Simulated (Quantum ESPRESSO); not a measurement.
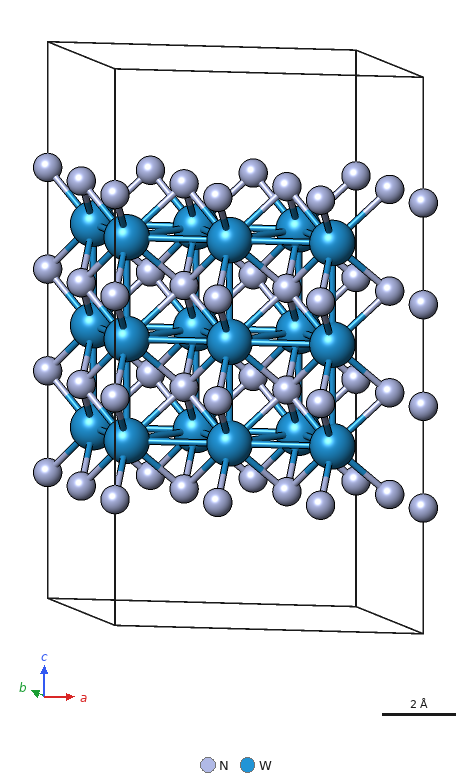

The structure as given in the input (ball-and-stick view of the 3 × 2 repeat of the cell, with the vacuum cut short, seen slightly off an axis). An atom can appear more than once, as a periodic image. Near neighbours in the periodic cell (some may lie outside the picture): N has 3 W at 2.19 Å; W has 6 N at 2.19 Å and 7 W at 2.83 to 2.89 Å; N has 6 W at 2.19 Å; W has 6 N at 2.19 Å and 8 W at 2.83 to 2.89 Å.

## Workfunction calculation, with input and output: W3N4 (part 1 of 2)

The run: workfunction calculation of W3N4 (slab, 7 atoms in the cell). Method and program: Kohn-Sham DFT of a periodic cell, PBE, PseudoDojo 0.4.1 SR PBE standard, no spin polarisation (Quantum ESPRESSO 7.5).

The structure derives from an entry of the Crystallography Open Database.

The input
```
&CONTROL
  calculation = 'scf'
  prefix = 'pwscf'
  outdir = './tmp'
  pseudo_dir = './pseudo'
  tprnfor = .true.
  disk_io = 'low'
/
&SYSTEM
  ibrav = 0
  celldm(1) = 8
  nat = 7
  ntyp = 2
  ecutwfc = 84
  nbnd = 42
  occupations = 'smearing'
  smearing = 'mp'
  degauss = 0.01469973
/
&ELECTRONS
  conv_thr = 7d-09
  electron_maxstep = 150
  mixing_beta = 0.3
  mixing_mode = 'local-TF'
/
ATOMIC_SPECIES
N     14.0070 N.upf
W    183.8400 W.upf
CELL_PARAMETERS alat
  0.6826632130232  -0.0000000000000   0.0000000000000
 -0.3413316065046   0.5912036847032   0.0000000000000
  0.0000000000000   0.0000000000000   5.5487083334324
ATOMIC_POSITIONS crystal
N      0.0000000000    0.0000000000    0.3192848020
W      0.3333333333    0.6666666666    0.3795232014
N      0.0000000000    0.0000000000    0.4397616007
W      0.3333333333    0.6666666666    0.5000000000
N      0.0000000000    0.0000000000    0.5602383993
W      0.3333333333    0.6666666666    0.6204767986
N      0.0000000000    0.0000000000    0.6807151980
K_POINTS automatic
11 11 1 0 0 0
```

File pp_density.in
```
&INPUTPP
  prefix = 'pwscf'
  outdir = './tmp'
  filplot = 'density.dat'
  plot_num = 0
/
&PLOT
  nfile = 1
  filepp(1) = 'density.dat'
  iflag = 3
  output_format = 6
  fileout = 'density.cube'
/
```

File pp_potential.in
```
&INPUTPP
  prefix = 'pwscf'
  outdir = './tmp'
  filplot = 'potential.dat'
  plot_num = 11
/
&PLOT
  nfile = 1
  filepp(1) = 'potential.dat'
  iflag = 3
  output_format = 6
  fileout = 'potential.cube'
/
```

File pp_elf.in
```
&INPUTPP
  prefix = 'pwscf'
  outdir = './tmp'
  filplot = 'elf.dat'
  plot_num = 8
/
&PLOT
  nfile = 1
  filepp(1) = 'elf.dat'
  iflag = 3
  output_format = 6
  fileout = 'elf.cube'
/
```

Command:
```bash
OMP_NUM_THREADS=1 mpirun -n 2 pw.x -nk 2 -in pw.in > pw.out
OMP_NUM_THREADS=1 mpirun -n 1 pp.x -in pp_density.in > pp_density.out
OMP_NUM_THREADS=1 mpirun -n 1 pp.x -in pp_potential.in > pp_potential.out
OMP_NUM_THREADS=1 mpirun -n 1 pp.x -in pp_elf.in > pp_elf.out
```

What the program printed
```
This program is part of the open-source Quantum ESPRESSO suite
     for quantum simulation of materials; please cite
         "P. Giannozzi et al., J. Phys.:Condens. Matter 21 395502 (2009);
         "P. Giannozzi et al., J. Phys.:Condens. Matter 29 465901 (2017);
         "P. Giannozzi et al., J. Chem. Phys. 152 154105 (2020);
          URL
     in publications or presentations arising from this work. More details at

     Message from routine setup:
     using ibrav=0 with symmetry is DISCOURAGED, use correct ibrav instead

     K-points division:     npool     =       2
     Subspace diagonalization in iterative solution of the eigenvalue problem:
     a serial algorithm will be used

     G-vector sticks info
     --------------------
     sticks:   dense  smooth     PW     G-vecs:    dense   smooth      PW
     Sum         685     685    199               119143   119143   18865

     Using Slab Decomposition

     bravais-lattice index     =            0
     lattice parameter (alat)  =       8.0000  a.u.
     unit-cell volume          =    1146.5830 (a.u.)^3
     number of atoms/cell      =            7
     number of atomic types    =            2
     number of electrons       =        62.00
     number of Kohn-Sham states=           42
     kinetic-energy cutoff     =      84.0000  Ry
     charge density cutoff     =     336.0000  Ry
     scf convergence threshold =      7.0E-09
     mixing beta               =       0.3000
     number of iterations used =            8  local-TF  mixing
     Exchange-correlation= PBE
                           (   1   4   3   4   0   0   0)

     celldm(1)=   8.000000  celldm(2)=   0.000000  celldm(3)=   0.000000
     celldm(4)=   0.000000  celldm(5)=   0.000000  celldm(6)=   0.000000

     crystal axes: (cart. coord. in units of alat)
               a(1) = (   0.682663  -0.000000   0.000000 )
               a(2) = (  -0.341332   0.591204   0.000000 )
               a(3) = (   0.000000   0.000000   5.548708 )

     reciprocal axes: (cart. coord. in units 2 pi/alat)
               b(1) = (  1.464851  0.845732 -0.000000 )
               b(2) = (  0.000000  1.691464 -0.000000 )
               b(3) = ( -0.000000 -0.000000  0.180222 )

     PseudoPot. # 1 for N  read from file:
     N.upf
     Pseudo is Norm-conserving + core correction, Zval =  5.0
     Generated using ONCVPSP code by D. R. Hamann
     Using radial grid of 1058 points,  4 beta functions with:
                l(1) =   0
                l(2) =   0
                l(3) =   1
                l(4) =   1

     PseudoPot. # 2 for W  read from file:
     W.upf
     Pseudo is Norm-conserving + core correction, Zval = 14.0
     Generated using ONCVPSP code by D. R. Hamann
     Using radial grid of 1396 points,  8 beta functions with:
                l(1) =   0
                l(2) =   0
                l(3) =   1
                l(4) =   1
                l(5) =   2
                l(6) =   2
                l(7) =   3
                l(8) =   3

     atomic species   valence    mass     pseudopotential
     N                 5.00    14.00700     N ( 1.00)
     W                14.00   183.84000     W ( 1.00)

     12 Sym. Ops. (no inversion) found

   Cartesian axes

     site n.     atom                  positions (alat units)
         1        N      tau(   1) = (   0.0000000   0.0000000   1.7716182  )
         2        W      tau(   2) = (   0.0000000   0.3941358   2.1058636  )
         3        N      tau(   3) = (   0.0000000   0.0000000   2.4401089  )
         4        W      tau(   4) = (   0.0000000   0.3941358   2.7743542  )
         5        N      tau(   5) = (   0.0000000   0.0000000   3.1085995  )
         6        W      tau(   6) = (   0.0000000   0.3941358   3.4428448  )
         7        N      tau(   7) = (   0.0000000   0.0000000   3.7770901  )

     number of k points=    16  Methfessel-Paxton smearing, width (Ry)=  0.0147
                       cart. coord. in units 2pi/alat
        k(    1) = (   0.0000000   0.0000000   0.0000000), wk =   0.0165289
        k(    2) = (   0.0000000   0.1537695   0.0000000), wk =   0.0991736
        k(    3) = (   0.0000000   0.3075390   0.0000000), wk =   0.0991736
        k(    4) = (   0.0000000   0.4613085   0.0000000), wk =   0.0991736
        k(    5) = (   0.0000000   0.6150780   0.0000000), wk =   0.0991736
        k(    6) = (   0.0000000   0.7688475   0.0000000), wk =   0.0991736
        k(    7) = (   0.1331683   0.2306542   0.0000000), wk =   0.0991736
        k(    8) = (   0.1331683   0.3844237   0.0000000), wk =   0.1983471
        k(    9) = (   0.1331683   0.5381932   0.0000000), wk =   0.1983471
        k(   10) = (   0.1331683   0.6919627   0.0000000), wk =   0.1983471
        k(   11) = (   0.1331683   0.8457322   0.0000000), wk =   0.0991736
        k(   12) = (   0.2663366   0.4613085   0.0000000), wk =   0.0991736
        k(   13) = (   0.2663366   0.6150780   0.0000000), wk =   0.1983471
        k(   14) = (   0.2663366   0.7688475   0.0000000), wk =   0.1983471
        k(   15) = (   0.3995049   0.6919627   0.0000000), wk =   0.0991736
        k(   16) = (   0.3995049   0.8457322   0.0000000), wk =   0.0991736

     Dense  grid:   119143 G-vectors     FFT dimensions: (  32,  32, 270)

     Initial potential from superposition of free atoms

     starting charge      61.9984, renormalised to      62.0000

     negative rho (up, down):  2.779E-05 0.000E+00
     Starting wfcs are   46 randomized atomic wfcs

     Self-consistent Calculation

     iteration #  1     ecut=    84.00 Ry     beta= 0.30
     Davidson diagonalization with overlap
     ethr =  1.00E-02,  avg # of iterations =  2.1

     negative rho (up, down):  1.323E-03 0.000E+00

     total energy              =    -538.05564259 Ry
     estimated scf accuracy    <       4.34176199 Ry

     iteration #  2     ecut=    84.00 Ry     beta= 0.30
     Davidson diagonalization with overlap
     ethr =  7.00E-03,  avg # of iterations =  1.0

     negative rho (up, down):  5.178E-03 0.000E+00

     total energy              =    -537.90422952 Ry
     estimated scf accuracy    <       1.47172127 Ry

     iteration #  3     ecut=    84.00 Ry     beta= 0.30
     Davidson diagonalization with overlap
     ethr =  2.37E-03,  avg # of iterations =  2.0

     negative rho (up, down):  4.444E-03 0.000E+00

     total energy              =    -538.04471121 Ry
     estimated scf accuracy    <       0.09337304 Ry

     iteration #  4     ecut=    84.00 Ry     beta= 0.30
     Davidson diagonalization with overlap
     ethr =  1.51E-04,  avg # of iterations =  4.4

     negative rho (up, down):  5.181E-03 0.000E+00

     total energy              =    -538.07322294 Ry
     estimated scf accuracy    <       0.10540274 Ry

     iteration #  5     ecut=    84.00 Ry     beta= 0.30
     Davidson diagonalization with overlap
     ethr =  1.51E-04,  avg # of iterations =  1.1

     negative rho (up, down):  6.550E-03 0.000E+00

     total energy              =    -538.06601568 Ry
     estimated scf accuracy    <       0.09354898 Ry

     iteration #  6     ecut=    84.00 Ry     beta= 0.30
     Davidson diagonalization with overlap
     ethr =  1.51E-04,  avg # of iterations =  1.0

     negative rho (up, down):  6.797E-03 0.000E+00

     total energy              =    -538.06901271 Ry
     estimated scf accuracy    <       0.00711811 Ry

     iteration #  7     ecut=    84.00 Ry     beta= 0.30
     Davidson diagonalization with overlap
     ethr =  1.15E-05,  avg # of iterations =  7.1

     negative rho (up, down):  6.560E-03 0.000E+00

     total energy              =    -538.07010472 Ry
     estimated scf accuracy    <       0.00410873 Ry

     iteration #  8     ecut=    84.00 Ry     beta= 0.30
     Davidson diagonalization with overlap
     ethr =  6.63E-06,  avg # of iterations =  2.6

     negative rho (up, down):  6.168E-03 0.000E+00

     total energy              =    -538.06933501 Ry
     estimated scf accuracy    <       0.01160253 Ry

     iteration #  9     ecut=    84.00 Ry     beta= 0.30
     Davidson diagonalization with overlap
     ethr =  6.63E-06,  avg # of iterations =  1.6

     negative rho (up, down):  5.699E-03 0.000E+00

     total energy              =    -538.06985688 Ry
     estimated scf accuracy    <       0.00041910 Ry

     iteration # 10     ecut=    84.00 Ry     beta= 0.30
     Davidson diagonalization with overlap
     ethr =  6.76E-07,  avg # of iterations =  4.5

     negative rho (up, down):  3.125E-03 0.000E+00

     total energy              =    -538.06941330 Ry
     estimated scf accuracy    <       0.00114439 Ry

     iteration # 11     ecut=    84.00 Ry     beta= 0.30
     Davidson diagonalization with overlap
     ethr =  6.76E-07,  avg # of iterations =  3.4

     negative rho (up, down):  2.558E-03 0.000E+00

     total energy              =    -538.06970378 Ry
     estimated scf accuracy    <       0.00072026 Ry

     iteration # 12     ecut=    84.00 Ry     beta= 0.30
     Davidson diagonalization with overlap
     ethr =  6.76E-07,  avg # of iterations =  1.0

     negative rho (up, down):  1.202E-03 0.000E+00

     total energy              =    -538.06953059 Ry
     estimated scf accuracy    <       0.00031609 Ry

     iteration # 13     ecut=    84.00 Ry     beta= 0.30
     Davidson diagonalization with overlap
     ethr =  5.10E-07,  avg # of iterations =  2.7

     negative rho (up, down):  1.016E-03 0.000E+00

     total energy              =    -538.06961680 Ry
     estimated scf accuracy    <       0.00017326 Ry

     iteration # 14     ecut=    84.00 Ry     beta= 0.30
     Davidson diagonalization with overlap
     ethr =  2.79E-07,  avg # of iterations =  1.1

     negative rho (up, down):  3.790E-04 0.000E+00

     total energy              =    -538.06961593 Ry
     estimated scf accuracy    <       0.00001312 Ry

     iteration # 15     ecut=    84.00 Ry     beta= 0.30
     Davidson diagonalization with overlap
     ethr =  2.12E-08,  avg # of iterations =  4.6

     negative rho (up, down):  9.654E-05 0.000E+00

     total energy              =    -538.06960889 Ry
     estimated scf accuracy    <       0.00006918 Ry

     iteration # 16     ecut=    84.00 Ry     beta= 0.30
     Davidson diagonalization with overlap
     ethr =  2.12E-08,  avg # of iterations =  3.1

     negative rho (up, down):  7.004E-05 0.000E+00

     total energy              =    -538.06961631 Ry
     estimated scf accuracy    <       0.00000308 Ry

     iteration # 17     ecut=    84.00 Ry     beta= 0.30
     Davidson diagonalization with overlap
     ethr =  4.97E-09,  avg # of iterations =  2.6

     negative rho (up, down):  1.669E-05 0.000E+00

     total energy              =    -538.06961619 Ry
     estimated scf accuracy    <       0.00000121 Ry

     iteration # 18     ecut=    84.00 Ry     beta= 0.30
     Davidson diagonalization with overlap
     ethr =  1.95E-09,  avg # of iterations =  2.1

     negative rho (up, down):  3.643E-06 0.000E+00

     total energy              =    -538.06961574 Ry
     estimated scf accuracy    <       0.00000090 Ry

     iteration # 19     ecut=    84.00 Ry     beta= 0.30
     Davidson diagonalization with overlap
     ethr =  1.45E-09,  avg # of iterations =  4.1

     negative rho (up, down):  1.756E-06 0.000E+00

     total energy              =    -538.06961601 Ry
     estimated scf accuracy    <       0.00000011 Ry

     iteration # 20     ecut=    84.00 Ry     beta= 0.30
     Davidson diagonalization with overlap
     ethr =  1.71E-10,  avg # of iterations =  2.4

     End of self-consistent calculation

          k = 0.0000 0.0000 0.0000 ( 14751 PWs)   bands (ev):

   -72.5406 -71.2347 -71.2345 -37.1049 -36.3065 -36.3065 -35.5763 -35.5164
   -35.0344 -35.0344 -35.0338 -35.0338 -15.2294 -13.9057 -10.4791 -10.2557
    -6.1385  -3.6792  -2.3497  -2.3497  -2.1953  -1.7603  -1.7603   0.9052
     1.1405   1.1405   1.1975   1.1975   2.0083   2.5248   2.5248   3.7867
     4.2606   4.2606   4.5470   5.6298   5.9653   5.9653   6.3255   6.3255
     7.2063   7.2064

          k = 0.0000 0.1538 0.0000 ( 14771 PWs)   bands (ev):

   -72.5357 -71.2298 -71.2296 -37.0916 -36.3765 -36.3221 -35.5638 -35.5050
   -35.1037 -35.1030 -35.0498 -35.0492 -15.0823 -13.8467 -10.3824 -10.2091
    -5.9767  -3.5948  -2.7891  -2.2497  -2.0436  -1.9697  -1.8783   0.6892
     0.7796   0.8863   1.2809   1.3137   1.3490   2.5058   3.0361   3.7854
     4.2034   4.5052   4.7086   5.8770   5.9841   6.2301   6.2835   6.3038
     7.2100   7.2311

          k = 0.0000 0.3075 0.0000 ( 14848 PWs)   bands (ev):
```

Timing: the Quantum ESPRESSO run behind this took 3.2 min of wall time on 2 MPI ranks of Arm Neoverse V1. The host was shared, so the time is rough.
